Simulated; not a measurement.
# Magnetic state of GdMg from several starts

Aim: find out whether GdMg carries moments, and which collinear order costs least.

Calculated with an electronic-structure code; LDA with U = 6 eV on Gd f; plane-wave spin-polarised DFT, collinear, default PAW files, self-consistent single point.

## (1) Set-up

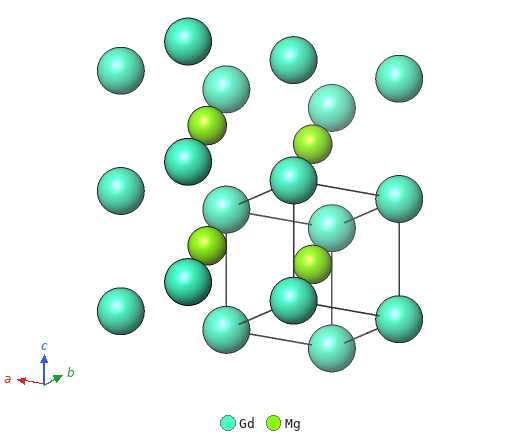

The cell as given, from a free direction (gadolinium teal, magnesium green). 2×1×2 cells are drawn. Some periodic images of atoms are drawn too.

## (2) Run 1 (ferro +)

The first start has every moment pointing the same way.

The input, input.yaml:

```yaml
crystal:
  lattice:
    - [3.824, 0.0, 0.0]
    - [0.0, 3.824, 0.0]
    - [0.0, 0.0, 3.824]
  atoms:
    - { symbol: Gd, position: [0.0, 0.0, 0.0], spin: 7.0 }
    - { symbol: Mg, position: [0.5, 0.5, 0.5] }
magnetization:
  spin_polarized: true
kpoints:
  mp_grid: { grid: [10, 10, 10] }
hamiltonian:
  xc: lda
  hubbard:
    sites: [{ species: Gd, l: f, u_eff: 6.0 }]
    projectors: ortho-atomic
scf:
  occupations: { method: fermi_dirac, width: 0.1 }
  lower_state_search: "off"
checkpoint:
  write: ground.run
  compress: false
  write_wavefunctions: false
  write_every: 100000
```

Run with:

```bash
dft run input.yaml --threads 4 --pin off --max-ram 8192MiB --backend cpu --events-out ev --progress --plain --runs-dir out
```

Numbers of over 12 decimals in the logs are rounded to 6 here.

The program printed:

```text
Engine: dft, aarch64-unknown-linux-gnu
Pseudopotentials: kind: paw
Pseudopotential: Gd, paw, valence charge 18, recommended cutoff 420 eV (normal), Gd.paw
Pseudopotential: Mg, paw, valence charge 10, recommended cutoff 420 eV (normal), Mg.paw
Functional definition: SPW92
  exchange = slater_x
  correlation = pw_c
Crystal: 2 atoms, lattice volume = 55.918 Å³
Basis set: ecut = 420 eV, 1045 PW (Γ)
Bands: 22, of which v1, the nominal top of the filled ones, is band 14 counted from 1 (13 counted from 0)
Symmetry: 48 space group operations
Space group: Pm-3m (ITA 221), of the structure as read, at distance tolerance 3.8e-5 Å
Magnetic group: BNS 221.92 (UNI 1594), of the structure as read, at distance tolerance 3.8e-5 Å
k-points: 56 of 1000
Non-local potential: Gd, projectors of the file, l = 0: 3, l = 1: 2, l = 2: 2, l = 3: 3
Non-local potential: Mg, projectors of the file, l = 0: 3, l = 1: 2, l = 2: 1
PAW form: soft (Blöchl's): semilocal exchange-correlation on the pseudo side does not see the compensation charge
PAW frozen core: Gd, regenerated for the run's functional, and the local potential with it (the file was generated under x = pbe(κ = 0.804, μ = 0.219515), c = pbe(β = 0.066725))
PAW frozen core: Mg, regenerated for the run's functional, and the local potential with it (the file was generated under x = pbe(κ = 0.804, μ = 0.219515), c = pbe(β = 0.066725))
PAW one-centre angular grid: Gd, 590 points (default); XC on 64 Gauss nodes
PAW one-centre angular grid: Mg, 110 points (default); XC on 64 Gauss nodes
Initial density: superposition of atomic densities (chi_scale 0.1, normalization cell)
Starting moments: Σ|m| = 7 μB on 1 of 2 sites
Initial wavefunctions: pseudopotential atomic-orbital guess
Functional: x = slater, c = lda
SCF iter   1: F=—  HF=-11026.203001 eV  |F-HF|=—  |Δ(HF+E_count)|=         —  Δρ=2.30e-1 (↑1.85e-1 ↓2.30e-1)  dr2=1.14e0  dr2_m=2.20e1  M=8.031 μB ∫|m|=8.031 μB  β_m=1.00  ethr=3.10e-3  ⟨swp⟩=5.8  Hψ=10466  notcnv=0
preconditioner: auto → Kerker (q_TF=auto, 2.431 Å⁻¹)  [metal: Δε(μ)=0.007 eV  Ē_g=7.026 eV  σ=0.100 eV  W_gap=0.02  n_scr=18 (ndim 8)  ℏωp=17.2 eV  f_vac=0.000  D(μ)=1.29/eV (n_scr^D=6)]
spin=Collinear: Kerker preconditioning applied to the charge; magnetization (m = ρ↑ − ρ↓) channel mixes plain (no charge-response kernel on spin).
SCF iter   2: F=—  HF=-11022.435647 eV  |F-HF|=—  |Δ(HF+E_count)|=    3.77e0  Δρ=2.88e-2 (↑7.23e-3 ↓2.88e-2)  dr2=4.73e-1  dr2_m=1.10e-1  M=7.879 μB ∫|m|=7.879 μB  β_m=0.30  ethr=3.10e-3  ⟨swp⟩=2.3  Hψ=5585  notcnv=0  defer=92
SCF iter   3: F=—  HF=-11025.781073 eV  |F-HF|=—  |Δ(HF+E_count)|=    3.35e0  Δρ=1.46e-2 (↑1.33e-2 ↓1.46e-2)  dr2=3.29e-2  dr2_m=9.40e-2  M=7.858 μB ∫|m|=7.858 μB  β_m=1.00  ethr=1.69e-3  ⟨swp⟩=2.7  Hψ=4898  notcnv=0  defer=92
SCF iter   4: F=—  HF=-11026.907144 eV  |F-HF|=—  |Δ(HF+E_count)|=    1.13e0  Δρ=1.70e-3 (↑1.70e-3 ↓1.69e-3)  dr2=5.37e-3  dr2_m=3.62e-4  M=7.788 μB ∫|m|=7.788 μB  β_m=0.30  ethr=1.18e-4  ⟨swp⟩=2.8  Hψ=5420  notcnv=0  defer=92
SCF iter   5: F=—  HF=-11027.705609 eV  |F-HF|=—  |Δ(HF+E_count)|=   7.98e-1  Δρ=2.95e-3 (↑2.95e-3 ↓2.24e-3)  dr2=4.90e-3  dr2_m=1.22e-3  M=7.775 μB ∫|m|=7.775 μB  β_m=0.30  ethr=1.92e-5  ⟨swp⟩=2.3  Hψ=4391  notcnv=0  defer=84
SCF iter   6: F=—  HF=-11028.073213 eV  |F-HF|=—  |Δ(HF+E_count)|=   3.68e-1  Δρ=1.88e-3 (↑1.88e-3 ↓1.69e-3)  dr2=1.78e-3  dr2_m=9.83e-4  M=7.762 μB ∫|m|=7.762 μB  β_m=0.30  ethr=1.75e-5  ⟨swp⟩=2.0  Hψ=4490  notcnv=0  defer=81
Mixer restart at iter 6: flushing history
spin-set hold released at iteration 6 (site moments contracting): the magnetisation degrees of freedom join the quasi-Newton model from the next iteration; the mixer history was flushed
SCF iter   7: F=—  HF=-11028.257975 eV  |F-HF|=—  |Δ(HF+E_count)|=   1.85e-1  Δρ=1.76e-3 (↑1.48e-3 ↓1.76e-3)  dr2=1.67e-3  dr2_m=7.96e-4  M=7.753 μB ∫|m|=7.753 μB  β_m=0.65  ethr=6.34e-6  ⟨swp⟩=2.0  Hψ=4290  notcnv=0  defer=81
SCF iter   8: F=—  HF=-11028.442282 eV  |F-HF|=—  |Δ(HF+E_count)|=   1.84e-1  Δρ=1.27e-3 (↑1.27e-3 ↓4.61e-4)  dr2=3.04e-4  dr2_m=3.76e-4  M=7.721 μB ∫|m|=7.721 μB  β_m=0.61  ethr=5.97e-6  ⟨swp⟩=2.6  Hψ=4726  notcnv=0  defer=81
SCF iter   9: F=—  HF=-11028.441966 eV  |F-HF|=—  |Δ(HF+E_count)|=   3.16e-4  Δρ=3.18e-4 (↑3.17e-4 ↓3.18e-4)  dr2=4.72e-6  dr2_m=5.05e-5  M=7.721 μB ∫|m|=7.721 μB  β_m=0.69  ethr=1.09e-6  ⟨swp⟩=2.0  Hψ=4464  notcnv=0  defer=71
SCF iter  10: F=—  HF=-11028.442028 eV  |F-HF|=—  |Δ(HF+E_count)|=   6.20e-5  Δρ=1.69e-4 (↑1.69e-4 ↓8.79e-5)  dr2=5.79e-6  dr2_m=7.85e-6  M=7.718 μB ∫|m|=7.718 μB  β_m=0.85  ethr=1.69e-8  ⟨swp⟩=2.3  Hψ=4093  notcnv=0  defer=71
SCF iter  11: F=—  HF=-11028.442035 eV  |F-HF|=—  |Δ(HF+E_count)|=   7.80e-6  Δρ=2.49e-5 (↑2.49e-5 ↓1.60e-5)  dr2=6.07e-7  dr2_m=1.42e-7  M=7.717 μB ∫|m|=7.717 μB  β_m=0.92  ethr=1.69e-8  ⟨swp⟩=2.0  Hψ=3880  notcnv=0  defer=71
SCF iter  12: F=-11028.442036 eV  HF=-11028.442036 eV  |F-HF|=2.27e-8  |Δ(HF+E_count)|=   1.45e-7  Δρ=4.98e-6 (↑4.98e-6 ↓4.13e-6)  dr2=4.55e-8  dr2_m=6.39e-9  M=7.716 μB ∫|m|=7.716 μB  ethr=3.57e-10  ⟨swp⟩=1.5  Hψ=6522  notcnv=0
SCF 1 converged in 12 iterations: F = -11028.442036 eV  dr2 = 4.55e-8
  greatest PAW one-centre occupation: 1.000 electrons in one spin orbital (limit 2), on the Mg atom at site 1 (counted from 0), in its partial waves of l = 1
SCF converged after 12 iterations
Magnetization: 7.7160 μB (17.8580 up, 10.1420 down)
Absolute magnetization: 7.7163 μB (∫|ρ↑−ρ↓|, with the PAW one-centre terms)
Spin contamination: 0.0104 ħ² per cell (⟨S²⟩ above its minimum at these occupations)
Per-site moments (μB) at R_I (Å): [(7.320031, 1.366068), (0.054011, 1.366068)]
Free energy (F): -11028.442036 eV
Harris-Foulkes:  -11028.442036 eV  (|F-HF|=2.27e-8)
Internal energy: -11028.383954 eV  (E = F + TS)
E sigma→0 (E₀):  -11028.412995 eV
Entropy (-TS):   -0.058082 eV (-29.041 meV/atom)
Fermi energy:    9.241744 eV
--- Per-component energies (eV) ---
  E_band       = -431.402632
  E_kinetic    = 479.902833
  E_local      = -3775.006260  (includes V_loc(G=0)·N_el)
  E_nonlocal   = 388.283179
  E_hartree    = 1460.484890
  E_xc         = -259.774875
  E_vxc        = -289.432788  (∫ρ·V_xc dr)
  E_hubbard    = 0.043043  (on-site DFT+U / exact-exchange correction)
  E_vhub       = -20.918572  (the Hubbard potential's part of the band-sum identity)
  E_paw        = -6515.154394  (= ΣΔE_a)
  E_vpaw       = -135.204941  (= ΣTr[D̂ρ^β])
  E_aug_tail   = 0.000002  (compensation charges beyond the density's cutoff)
  E_ewald      = -2808.591882
  E_core_change = 1.429512  (= ΣΔE_core)
  E_smearing   = -0.058082  (= −TS)
  E_closure    = 0.000000  (closes the sum)
  Σ components = -11028.442036   (vs F -11028.442036, Δ=0.00e0)
Occupation matrices written to <dir>
```

Wall time 3.4 s (4 threads of Arm Neoverse V1, shared host); peak memory 0.42 GiB.

Reading the cycles: dr2 is the Hartree energy of the density residual (eV), the measure of convergence; HF is the Harris–Foulkes estimate of the energy, which meets the free energy F at convergence.

Site moment by atom:

```csv
atom,site moment (μB)
Gd1,7.32
Mg2,0.05
```

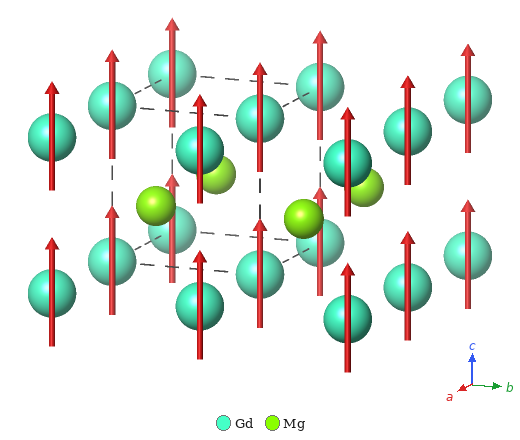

Site moment as arrows, the longest 7.32 μB. Up and down stand for the sign. Arrows give size and sign along the axis of quantisation, drawn up and down the page. 2×2×1 cells are drawn. Some periodic images of atoms are drawn too.

The run ends ferromagnetic, with moments up to 7.32 μB.

## (3) Order 2, typed as antiferro q=(1/2,1/2,1/2) +−

Wavevectors q are in fractions of the reciprocal vectors of the first cell as typed.

Now an order with opposed moments, at the same cutoff and smearing.

This order needs a doubled cell of 4 atoms.

input.yaml, the sections that differ from step 2:

```yaml
crystal:
  lattice:
    - [7.648, 0.0, 0.0]
    - [3.824, 3.824, 0.0]
    - [3.824, 0.0, 3.824]
  atoms:
    - { symbol: Gd, position: [0.0, 0.0, 0.0], spin: 7.0 }
    - { symbol: Gd, position: [0.5, 0.0, 0.0], spin: -7.0 }
    - { symbol: Mg, position: [0.75, 0.5, 0.5] }
    - { symbol: Mg, position: [0.25, 0.5, 0.5] }
kpoints:
  mp_grid: { grid: [5, 10, 10] }
# magnetization, hamiltonian, scf, checkpoint: as in step 2
```

The program printed:

```text
[...]
Crystal: 4 atoms, lattice volume = 111.837 Å³
Basis set: ecut = 420 eV, 2133 PW (Γ)
Bands: 42, of which v1, the nominal top of the filled ones, is band 28 counted from 1 (27 counted from 0)
[... 1 set-up line left out ...]
[...]
k-points: 28 of 500
[...]
Starting moments: Σ|m| = 14 μB on 2 of 4 sites
Starting magnetic order: antiferromagnet; a translation exchanges its spin sublattices: spin-degenerate at every k-point
[...]
SCF iter   1: F=—  HF=-22052.391409 eV  |F-HF|=—  |Δ(HF+E_count)|=         —  Δρ=2.09e-1 (↑2.09e-1 ↓2.09e-1)  dr2=2.28e0  dr2_m=4.41e1  M=0.000 μB ∫|m|=15.146 μB  β_m=1.00  ethr=3.10e-3  ⟨swp⟩=5.9  Hψ=4450  notcnv=0  defer=5
[...]
SCF iter  12: F=-22056.819091 eV  HF=-22056.819091 eV  |F-HF|=1.42e-8  |Δ(HF+E_count)|=   1.72e-7  Δρ=2.17e-6 (↑2.17e-6 ↓2.17e-6)  dr2=2.10e-8  dr2_m=2.17e-9  M=0.000 μB ∫|m|=14.743 μB  ethr=1.79e-10  ⟨swp⟩=1.5  Hψ=3247  notcnv=0
SCF 1 converged in 12 iterations: F = -22056.819091 eV  dr2 = 2.10e-8
[...]
SCF converged after 12 iterations
Magnetization: 0.0000 μB (28.0000 up, 28.0000 down)
Absolute magnetization: 14.7429 μB (∫|ρ↑−ρ↓|, with the PAW one-centre terms)
[...]
Per-site moments (μB) at R_I (Å): [(7.215073, 1.366068), (-7.215073, 1.366068), (-3.579183231007884e-17, 1.366068), (-5.270972345387297e-18, 1.366068)]
Free energy (F): -22056.819091 eV
[...]
Internal energy: -22056.675160 eV  (E = F + TS)
E sigma→0 (E₀):  -22056.747126 eV
Entropy (-TS):   -0.143931 eV (-35.983 meV/atom)
Fermi energy:    9.228208 eV
[...]
Occupation matrices written to <dir>
```

The job ended after 2.9 s (4 threads; peak memory 0.61 GiB).

Site moment by atom:

```csv
atom,site moment (μB)
Gd1,7.22
Gd2,-7.22
Mg3,0.00
Mg4,0.00
```

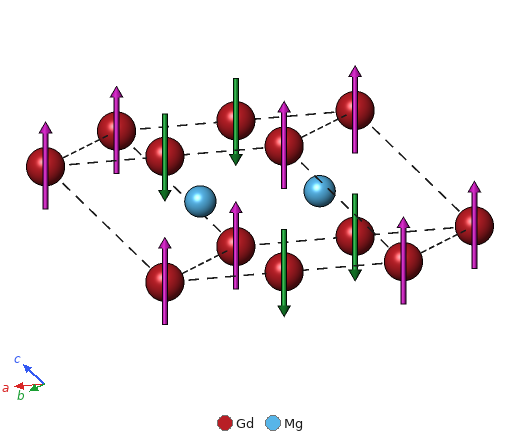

Site moment as arrows, the longest 7.22 μB. Up and down stand for the sign. Arrows give size and sign along the axis of quantisation, drawn up and down the page. The two directions have two colours. Some periodic images of atoms are drawn too.

The run ends antiferromagnetic, with moments up to 7.22 μB, 16.2 meV an atom above the first run in free energy.

## (4) Order 3, typed as antiferro q=(0,1/2,1/2) +−

The density is converged from the given moments; the state reached depends on that start.

This order needs a doubled cell of 4 atoms.

This run holds the same structure in another cell (a 7.648 → 3.824 Å, b 5.408 → 7.648 Å, α 60.0 → 45.0°, β 45.0 → 90.0°, γ 45.0 → 90.0°).

input.yaml, the sections that differ from step 3:

```yaml
crystal:
  lattice:
    - [3.824, 0.0, 0.0]
    - [0.0, 7.648, 0.0]
    - [0.0, 3.824, 3.824]
  atoms:
    - { symbol: Gd, position: [0.0, 0.0, 0.0], spin: 7.0 }
    - { symbol: Gd, position: [0.0, 0.5, 0.0], spin: -7.0 }
    - { symbol: Mg, position: [0.5, 0.0, 0.5] }
    - { symbol: Mg, position: [0.5, 0.5, 0.5] }
kpoints:
  mp_grid: { grid: [10, 5, 10] }
# magnetization, hamiltonian, scf, checkpoint: as in step 3
```

The program printed:

```text
[...]
Crystal: 4 atoms, lattice volume = 111.837 Å³
Basis set: ecut = 420 eV, 2137 PW (Γ)
Bands: 42, of which v1, the nominal top of the filled ones, is band 28 counted from 1 (27 counted from 0)
Symmetry: 16 space group operations
[...]
k-points: 72 of 500
[...]
Starting moments: Σ|m| = 14 μB on 2 of 4 sites
[...]
Per-site moments (μB) at R_I (Å): [(7.295125, 1.366068), (-7.295125, 1.366068), (-2.818567360710056e-16, 1.366068), (2.3496100370458774e-16, 1.366068)]
Free energy (F): -22056.864012 eV
[...]
Internal energy: -22056.718891 eV  (E = F + TS)
E sigma→0 (E₀):  -22056.791451 eV
Entropy (-TS):   -0.145122 eV (-36.280 meV/atom)
Fermi energy:    9.230632 eV
[...]
Occupation matrices written to <dir>
[key lines of the parts left out:]
SCF converged after 13 iterations
Magnetization: 0.0000 μB (28.0000 up, 28.0000 down)
```

Wall time 8.9 s (4 threads); peak memory 0.82 GiB; 34 s of CPU time.

Site moment by atom:

```csv
atom,site moment (μB)
Gd1,7.30
Gd2,-7.30
Mg3,0.00
Mg4,0.00
```

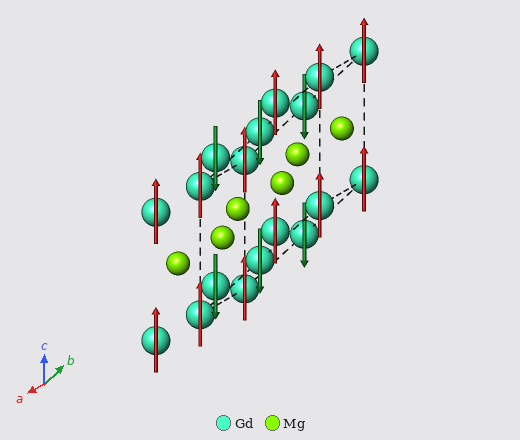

Site moment as arrows, the longest 7.30 μB. Up and down stand for the sign. Arrows give size and sign along the axis of quantisation, drawn up and down the page. The two directions have two colours. 2×1×1 cells are drawn. Some periodic images of atoms are drawn too.

The run ends antiferromagnetic, with moments up to 7.30 μB, 5.01 meV an atom above the first run in free energy.

## (5) Run 4 (antiferro q=(0,0,1/2) +−)

A self-consistent run from these starting moments shows which magnetic state they lead to.

This order needs a doubled cell of 4 atoms.

This run holds the same structure in another cell (b 7.648 → 3.824 Å, c 5.408 → 7.648 Å, α 45.0 → 90.0°).

input.yaml, the sections that differ from step 4:

```yaml
crystal:
  lattice:
    - [3.824, 0.0, 0.0]
    - [0.0, 3.824, 0.0]
    - [0.0, 0.0, 7.648]
  atoms:
    - { symbol: Gd, position: [0.0, 0.0, 0.0], spin: 7.0 }
    - { symbol: Gd, position: [0.0, 0.0, 0.5], spin: -7.0 }
    - { symbol: Mg, position: [0.5, 0.5, 0.25] }
    - { symbol: Mg, position: [0.5, 0.5, 0.75] }
kpoints:
  mp_grid: { grid: [10, 10, 5] }
# magnetization, hamiltonian, scf, checkpoint: as in step 4
```

The program printed:

```text
[...]
Crystal: 4 atoms, lattice volume = 111.837 Å³
Basis set: ecut = 420 eV, 2153 PW (Γ)
Bands: 42, of which v1, the nominal top of the filled ones, is band 28 counted from 1 (27 counted from 0)
[... 1 set-up line left out ...]
[...]
k-points: 63 of 500
[...]
Starting moments: Σ|m| = 14 μB on 2 of 4 sites
[...]
Per-site moments (μB) at R_I (Å): [(7.304604, 1.366068), (-7.304604, 1.366068), (-1.403750899209074e-15, 1.366068), (1.5390804923547497e-15, 1.366068)]
Free energy (F): -22056.881071 eV
[...]
Internal energy: -22056.749382 eV  (E = F + TS)
E sigma→0 (E₀):  -22056.815227 eV
Entropy (-TS):   -0.131689 eV (-32.922 meV/atom)
Fermi energy:    9.229494 eV
[...]
Occupation matrices written to <dir>
[key lines of the parts left out:]
SCF converged after 13 iterations
Magnetization: 0.0000 μB (28.0000 up, 28.0000 down)
```

Elapsed: 7.2 s, on 4 threads; peak memory 0.76 GiB.

The run ends antiferromagnetic, with moments up to 7.30 μB, 0.750 meV an atom above the first run in free energy.

## (6) Energies of the orders

Lowest of the starts tried; no proof of the ground state. Ranking, by row:

```csv
typed order,final state,order kept,energy over the lowest (meV an atom),energy (meV a magnetic atom),largest moment (μB),net moment (μB a cell),atoms
ferro +,ferromagnetic,yes,0,0,7.32,7.716,2
"antiferro q=(0,0,1/2) +-",antiferromagnetic,yes,0.75,1.5,7.305,0,4
"antiferro q=(0,1/2,1/2) +-",antiferromagnetic,yes,5.015,10.03,7.295,0,4
"antiferro q=(1/2,1/2,1/2) +-",antiferromagnetic,yes,16.25,32.49,7.215,0,4
```

## (7) Check by the couplings

Couplings from a run on the lowest state (constrained moments), for some of the shells:

```csv
pair,distance (Å),mean J (meV),range within the shell (meV)
Gd–Gd,3.82,2.09,0
Gd–Gd,5.41,-1.13,0
Gd–Gd,6.62,-0.159,0
Gd–Gd,7.65,0.203,0
Gd–Gd,8.55,0.137,0
Gd–Gd,9.37,0.105,0
```

With E = −Σ J e·e over ordered pairs, summed pair by pair out to 10.82 Å, the orders cost (meV a magnetic atom):

```csv
typed order,self-consistent,from the couplings
ferro +,0.0,0.0
"antiferro q=(0,0,1/2) +-",1.5,-6.8
"antiferro q=(0,1/2,1/2) +-",10.0,6.4
"antiferro q=(1/2,1/2,1/2) +-",32.5,29.1
```

## (8) Results

```json
{
 "lowest state found": "ferromagnetic (typed ferro +)",
 "largest site moment in that state": "7.32 μB",
 "net moment a cell in that state": "7.72 μB",
 "next state": "antiferromagnetic, 1.50 meV a magnetic atom higher"
}
```

In words: Of the runs that finished, the ferromagnetic state from the start «ferro +» lies lowest, with moments up to 7.32 μB, 1.5 meV a magnetic atom below the next, an antiferromagnetic state. The two lowest states lie so close that the mesh, the functional or spin–orbit coupling could swap them. The moments on Gd change by no more than 2 % between the orders, so they keep their size. A coupling run on the lowest state with moments reads a negative rotation (-5.5 meV a cell at q = (0.00, 0.00, -0.50) of its cell, a point of a coarse mesh), so another order, collinear or not, may lie lower; for orders in the ranking the self-consistent energies outweigh this reading. The couplings rank the orders otherwise than the self-consistent runs; why was not tested. These are free energies at a smearing of 0.1 eV.

What this leaves open: Only free energies at a smearing of 0.1 eV are compared; with states at the Fermi level the differences shift at zero width. Only the starts of this study were tried; further patterns, canted and longer-period orders are not in the ranking. The cell is a database entry; whether it is the phase that this substance takes at low temperature was not checked, so the results belong to this structure alone. The program's own search for lower states was off in the run that this rests on. The 4f shell is half filled, so it carries no orbital moment to first order.

[Logs and program files are shortened in this print: banners, set-up blocks, solver, clock and traceback lines can be left out without a mark of their own.]

[Logs are printed without paths, hosts, clocks, repeated set-up lines and the standing remarks that a program may print on its own settings, such as how far it seeks lower states.]

[Hosts, paths, dates, database ids (printed as entryN), source tags and the programs' standing remarks are cut or masked in the printed files.]

[Where a cell is said to come from a database of computed structures, the database is the Materials Project.]
